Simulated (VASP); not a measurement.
Consider TiRh.

```xyz
2
Lattice="3.1152 0.0000 0.0000 0.0000 3.1152 0.0000 0.0000 0.0000 3.1152" Properties=species:S:1:pos:R:3 pbc="T T T"
Ti    1.5576    1.5576    1.5576
Rh    0.0000    0.0000    0.0000
```

Space group Pm-3m; a structure from a database of computed crystals, not necessarily the ambient phase; computed pressure about −4 GPa in this cell.

These are results of VASP Kohn-Sham DFT of a periodic cell, r2SCAN, VASP PAW PBE potentials, recommended in VASP, not measurements.

> What will maps of the valence pseudo-density and electron localisation function show?

Ti–Rh (2.70 Å): ρ is about 0.3 e/Å³ halfway; the ELF is about 0.25 at the midpoint: no localised pair shows between them.

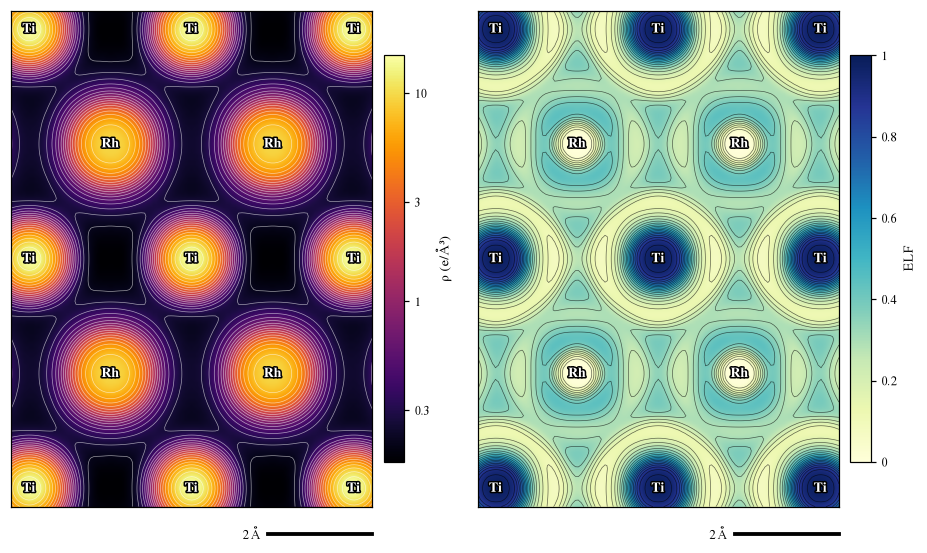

Computed valence pseudo-density and electron localisation function on the (101) plane of the conventional cell, in this order. 

In a PAW calculation such maps are meaningful between the atoms, not at the nuclei.

The r2SCAN single point behind this (2 atoms in its input) took 27 s of wall time on one MPI rank of Intel Xeon Platinum 8559C (Emerald Rapids). Command: `mpirun -np 1 vasp_std > vasp.out`. The host was shared, so the time is rough.
